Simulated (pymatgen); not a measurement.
# Ba₃CoRu₂O₉: X-ray and neutron lines compared

Ba₃CoRu₂O₉ (space group P6₃/mmc, No. 194), a = 5.800 Å and c = 14.300 Å (computed by DFT). The two patterns below are simulations from the same structure, for Cu Kα₁ radiation (1.5406 Å) and neutrons of 1.622 Å (without magnetic scattering). The axis d doesn’t depend on the wavelength, so lines of the same planes stand at the same place.

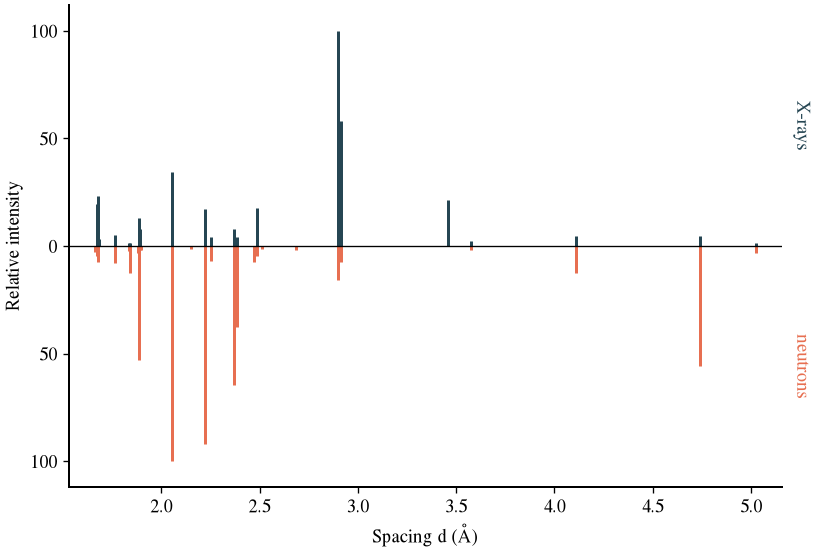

In the range that both cover, (110) (d = 2.900 Å) is the strongest line with X-rays and (204) (d = 2.055 Å) with neutrons. (203) goes from 17 % with X-rays to 92 % with neutrons. (110) goes from 100 % with X-rays to 16 % with neutrons. X-rays scatter from electrons, so Ba with 56 of them outweighs O with 8, and the atoms' scattering falls off towards small d. Neutrons scatter from nuclei, without such a fall-off, and with scattering lengths that have nothing to do with the number of electrons: 5.1 fm for Ba, 7.0 fm for Ru, 2.5 fm for Co and 5.8 fm for O. The X-ray pattern was computed with the atoms at rest, the neutron pattern with B factors of 0.9 to 1.8 Å². Both patterns are scaled to their strongest line in the range shown; lines under about 1 % are missing. The run says nothing on whether this crystal structure is the stable one.

Run times and hardware (pymatgen, Ba3CoRu2O9), all on 1 thread of Arm Neoverse V2, shared host:

| run | wall time |
| --- | --- |
| X-ray powder pattern | 1.2 s |
| neutron powder pattern | 1.2 s |
